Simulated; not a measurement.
# LiSi (doublet): one geometry, many settings at distance Si1–Li2 = 3.380 Å

Aim: run LiSi (doublet) at one geometry under a spread of methods and options, and see what each costs and gives.

Computed with an electronic-structure code, Gaussian basis. Level: the settings change from run to run.

68 further runs of the same task are left out: 40 for a known fault of the program, 21 that didn't finish, 7 set aside as unsound or not needed. Runs told in other sessions of the task aren't counted.

### 1 What is computed

The geometry derives from a PBE0/def2-TZVP stationary point (not a proven minimum). One bond is set to the value named and the two fragments are kept rigid.

2 atoms, charge 0, spin multiplicity 2.

Atoms are counted from 1 here; the program's logs count them from 0.

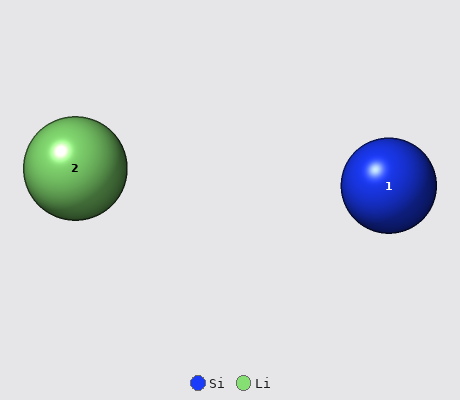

The geometry (silicon blue, lithium green); atoms are numbered from 1 in the order of the file.

### 2 CASCI(5,3)/6-31G

in.yaml reads:

```yaml
crystal:
  periodic: [false, false, false]
  atoms:
    - {symbol: Si, position_ang: [0.000000, 0.000000, 0.000000]}
    - {symbol: Li, position_ang: [0.000000, 0.000000, 3.380000]}
basis:
  gaussian: {orbitals: 6-31G}
magnetization: {spin_polarized: false, initial_magnetization: 1}
correlation: {active_space: {window: {electrons: 5, orbitals: 3}, fixed_orbitals: true, states: [{multiplicity: 2, weights: [0.5, 1, 1]}], root: 0}}
```

The run is started by

```bash
dft run in.yaml --threads 1 --pin off --events-out ev --progress --plain --max-ram 2393MiB
```

Log:

```text
Functional definition: HF
  name "HF"
  cite "Fock, Z. Phys. 61, 126 (1930) doi:10.1007/BF01340294"
  parent pbe
  exchange = exact_x
  correlation = 0
425 factors; integrals over basis functions are off by at most 2.1e-7 eV
mean field evaluation 1: about -8061.0997 eV, gradient 2.8e0 eV
mean field evaluation 2: about -8061.1157 eV, gradient 2.9e0 eV
mean field evaluation 4: about -8061.2630 eV, gradient 4.2e-1 eV
mean field evaluation 8: about -8061.2677 eV, gradient 9.1e-4 eV
mean field evaluation 16: about -8057.0527 eV, gradient 1.4e1 eV
mean field evaluation 32: about -8060.3601 eV, gradient 3.6e-6 eV
mean field evaluation 64: about -8061.2676 eV, gradient 5.9e-2 eV
mean field evaluation 96: about -8061.1891 eV, gradient 7.0e-1 eV
mean field evaluation 128: about -8060.3601 eV, gradient 1.1e-6 eV
mean field -8061.26774417 eV, -296.2461254747 hartree, gradient 3.0e-6 eV, S^2 0.750000; 10 other end points of the search recorded, 0 dependent functions left out
reference -8061.26774417 eV, -296.2461254747 hartree; 9, 8 occupied and 13, 14 virtual orbitals, 425 factors
state -8061.26774417 eV, -296.2461254747 hartree
state -8060.07265782 eV, -296.2022068615 hartree
state -8053.43719263 eV, -295.9583580135 hartree
Total energy: -8061.26774417 eV, -296.2461254747 hartree
```

Run time: 0.36 s. Hardware: 1 thread of Arm Neoverse V1, shared host.

From the report: 1 determinant; active occupations (of the averaged states) 1.80, 1.60, 1.60. With so small a space the active step adds no correlation: the energy is the mean field's.

### 3 NEVPT2(1,5)/def2-mTZVP

in.yaml reads:

```yaml
crystal:
  periodic: [false, false, false]
  atoms:
    - {symbol: Si, position_ang: [0.000000, 0.000000, 0.000000]}
    - {symbol: Li, position_ang: [0.000000, 0.000000, 3.380000]}
basis:
  gaussian: {orbitals: def2-mTZVP}
magnetization: {spin_polarized: false, initial_magnetization: 1}
hamiltonian: {pseudopotentials: {relativity: scalar}}
correlation: {method: sc_nevpt2, electrons: outside_noble_gas, active_space: {window: {electrons: 1, orbitals: 5}}}
accuracy: high
```

The command is unchanged.

Log (excerpt; [...] marks lines left out):

```text
Functional definition: HF
  name "HF"
  cite "Fock, Z. Phys. 61, 126 (1930) doi:10.1007/BF01340294"
  parent pbe
[...]
441 factors; integrals over basis functions are off by at most 5.4e-9 eV
[...]
mean field -8076.61966980 eV, -296.8102983356 hartree, gradient 7.1e-9 eV, S^2 0.750000; 12 other end points of the search recorded, 0 dependent functions left out
reference -8076.61966980 eV, -296.8102983356 hartree; 9, 8 occupied and 21, 22 virtual orbitals, 441 factors
state -8076.61966980 eV, -296.8102983356 hartree
state -8076.61966980 eV, -296.8102983356 hartree; corrected -8078.18580451 eV, -296.8678527248 hartree
WARN: 4 active orbitals are nearly empty or full. The corrections depend on them more than the energy does, and are more stable in an active space without them
Total energy: -8078.18580451 eV, -296.8678527248 hartree
Relativity: scalar
```

Wall time 1.4 s (1 thread of Arm Neoverse V1, shared host).

From the report: 2 determinants; active occupations 1.00, 0.00, 0.00, 0.00, 0.00. The report marks this result as in doubt.

### 4 CCSD on ROHF/aug-cc-pVDZ

in.yaml reads:

```yaml
crystal:
  periodic: [false, false, false]
  atoms:
    - {symbol: Si, position_ang: [0.000000, 0.000000, 0.000000]}
    - {symbol: Li, position_ang: [0.000000, 0.000000, 3.380000]}
basis:
  gaussian: {orbitals: aug-cc-pVDZ}
magnetization: {spin_polarized: false, initial_magnetization: 1}
correlation: {method: ccsd, electrons: outside_noble_gas, diis_vectors: 4}
```

Launched as before.

Log (excerpt; [...] marks lines left out):

```text
Functional definition: HF
  name "HF"
  cite "Fock, Z. Phys. 61, 126 (1930) doi:10.1007/BF01340294"
  parent pbe
[...]
478 factors; integrals over basis functions are off by at most 6.0e-4 eV
[...]
mean field -8061.88320384 eV, -296.2687432005 hartree, gradient 6.0e-6 eV, S^2 0.750000; 15 other end points of the search recorded, 0 dependent functions left out
[...]
determinant -8061.88320384 eV, -296.2687432005 hartree, with singles and doubles -8064.63725535 eV, -296.3699527267 hartree
determinant -8061.02458551 eV, -296.2371895588 hartree, with singles and doubles -8063.68252930 eV, -296.3348671913 hartree
determinant -8060.74636141 eV, -296.2269650116 hartree, with singles and doubles -8063.13419150 eV, -296.3147161488 hartree
determinant -8060.09497395 eV, -296.2030269642 hartree, with singles and doubles -8062.76289642 eV, -296.3010713063 hartree
[...]
determinant -8060.74636141 eV, -296.2269650116 hartree, with singles and doubles -8063.13729191 eV, -296.3148300868 hartree
determinant -8060.09497395 eV, -296.2030269642 hartree, with singles and doubles -8062.82351077 eV, -296.3032988429 hartree
determinant -8059.45684579 eV, -296.1795761869 hartree, with singles and doubles -8062.05000754 eV, -296.2748731233 hartree
unrestricted determinant -8062.47589991 eV, -296.2905243791 hartree, S^2 1.7075
6 core orbitals not correlated: weight in the atoms' cores, before any rotation towards them, 1.000 or more for the frozen orbitals, at most 0.000 for the correlated occupied ones
reference -8061.88320384 eV, -296.2687432005 hartree; 3, 2 occupied and 41, 42 virtual orbitals, 478 factors
second order -1.98115638 eV of doubles, -0.06297503 eV of singles
cycle   1  -2.73834006 eV  change    6.0e-4 eV  update   4.3e-3
[...]
cycle  14  -2.74047266 eV  change   -4.2e-6 eV  update   3.6e-6
Total energy: -8064.62367651 eV, -296.3694537133 hartree
```

It took 6.5 s on 1 thread of Arm Neoverse V1, shared host.

From the report: correlation -2.7405 eV; T1 0.051; largest double amplitude 0.09.

### 5 BCCD(T) on UHF/STO-3G

in.yaml reads:

```yaml
crystal:
  periodic: [false, false, false]
  atoms:
    - {symbol: Si, position_ang: [0.000000, 0.000000, 0.000000]}
    - {symbol: Li, position_ang: [0.000000, 0.000000, 3.380000]}
basis:
  gaussian: {orbitals: STO-3G}
magnetization: {spin_polarized: true, initial_magnetization: 1}
hamiltonian: {pseudopotentials: {relativity: scalar}}
correlation: {method: bccd_t, electrons: outside_noble_gas}
```

Same command.

Log (excerpt; [...] marks lines left out):

```text
Functional definition: HF
  name "HF"
  cite "Fock, Z. Phys. 61, 126 (1930) doi:10.1007/BF01340294"
  parent pbe
[...]
151 factors; integrals over basis functions are off by at most 2.0e-4 eV
[...]
mean field -7980.75862375 eV, -293.2874698703 hartree, gradient 2.4e-6 eV, S^2 1.560042; 26 other end points of the search recorded, 0 dependent functions left out
determinant -7980.75862375 eV, -293.2874698703 hartree, with singles and doubles -7981.46764625 eV, -293.3135259668 hartree
determinant -7980.27470196 eV, -293.2696860724 hartree, with singles and doubles -7981.38750746 eV, -293.3105809205 hartree
determinant -7979.87282952 eV, -293.2549175326 hartree, with singles and doubles -7980.47259734 eV, -293.2769585938 hartree
determinant -7979.86571617 eV, -293.2546561221 hartree, with singles and doubles -7980.37268841 eV, -293.2732870082 hartree
[...]
determinant -7977.62013406 eV, -293.1721325015 hartree, with singles and doubles -7978.17070939 eV, -293.1923657716 hartree
determinant -7980.75862375 eV, -293.2874698703 hartree, with singles and doubles -7981.54441326 eV, -293.3163471023 hartree
determinant -7980.27470196 eV, -293.2696860724 hartree, with singles and doubles -7981.52808109 eV, -293.3157469060 hartree
6 core orbitals not correlated: weight in the atoms' cores, before any rotation towards them, 1.000 or more for the frozen orbitals, at most 0.000 for the correlated occupied ones
reference -7980.75862375 eV, -293.2874698703 hartree; 3, 2 occupied and 5, 6 virtual orbitals, 151 factors
second order -0.32879906 eV of doubles, -0.00000000 eV of singles
cycle   1  -0.94828112 eV  change   -1.6e-1 eV  update   8.6e-2
[...]
cycle  20  -0.78512260 eV  change    4.8e-6 eV  update   5.8e-6
perturbative correction -0.01481544 eV, -0.0005444575 hartree
Total energy: -7981.55856180 eV, -293.3168670513 hartree
Relativity: scalar
```

Wall time 1 s (1 thread of Arm Neoverse V1, shared host).

From the report: ⟨S²⟩ of the determinant 1.560 (pure doublet: 0.75); correlation -0.7999 eV; largest double amplitude 0.27. The determinant of BCCD(T) (⟨S²⟩ 1.56) is far from a pure spin state, so its energy mixes those of several spin states; that is harmless only where they are near-degenerate.

### 6 CCSD(T) on UHF/def2-mTZVP

in.yaml reads:

```yaml
crystal:
  periodic: [false, false, false]
  atoms:
    - {symbol: Si, position_ang: [0.000000, 0.000000, 0.000000]}
    - {symbol: Li, position_ang: [0.000000, 0.000000, 3.380000]}
basis:
  gaussian: {orbitals: def2-mTZVP}
magnetization: {spin_polarized: true, initial_magnetization: 1}
correlation: {method: ccsd_t, electrons: outside_noble_gas}
accuracy: high
scf: {lower_state_search: light}
```

The command is unchanged.

Log (excerpt; [...] marks lines left out):

```text
Functional definition: HF
  name "HF"
  cite "Fock, Z. Phys. 61, 126 (1930) doi:10.1007/BF01340294"
  parent pbe
[...]
441 factors; integrals over basis functions are off by at most 3.7e-9 eV
[...]
mean field -8062.34605046 eV, -296.2857524999 hartree, gradient 5.6e-8 eV, S^2 1.623570; 36 other end points of the search recorded, 0 dependent functions left out
determinant -8062.34605046 eV, -296.2857524999 hartree, with singles and doubles -8064.05574535 eV, -296.3485826284 hartree
determinant -8062.33615414 eV, -296.2853888170 hartree, with singles and doubles -8064.07059507 eV, -296.3491283456 hartree
determinant -8062.33096131 eV, -296.2851979841 hartree, with singles and doubles -8063.96240789 eV, -296.3451525398 hartree
determinant -8062.08761845 eV, -296.2762552986 hartree, with singles and doubles -8063.96269455 eV, -296.3451630744 hartree
[...]
determinant -8062.06813445 eV, -296.2755392750 hartree, with singles and doubles -8064.04912756 eV, -296.3483394291 hartree
determinant -8062.06434475 eV, -296.2754000061 hartree, with singles and doubles -8063.85475464 eV, -296.3411963559 hartree
determinant -8062.02764998 eV, -296.2740514980 hartree, with singles and doubles -8064.00505867 eV, -296.3467199271 hartree
6 core orbitals not correlated: weight in the atoms' cores, before any rotation towards them, 1.000 or more for the frozen orbitals, at most 0.000 for the correlated occupied ones
reference -8062.33615414 eV, -296.2853888170 hartree; 3, 2 occupied and 21, 22 virtual orbitals, 441 factors
second order -1.17802812 eV of doubles, -0.00000000 eV of singles
cycle   1  -1.75586753 eV  change   -1.4e-6 eV  update   4.8e-6
[...]
cycle  19  -1.75587506 eV  change  -1.3e-10 eV  update  4.4e-10
perturbative correction -0.06176231 eV, -0.0022697232 hartree
Total energy: -8064.15379152 eV, -296.3521857586 hartree
```

Run time: 6.5 s. Hardware: 1 thread of Arm Neoverse V1, shared host.

From the report: ⟨S²⟩ of the determinant 1.520 (pure doublet: 0.75); correlation -1.8176 eV; T1 0.098; largest double amplitude 0.18. The determinant of CCSD(T) (⟨S²⟩ 1.52) is far from a pure spin state, so its energy mixes those of several spin states; high orders of coupled cluster remove much of that, low ones don't.

[end of part 1 of 2]
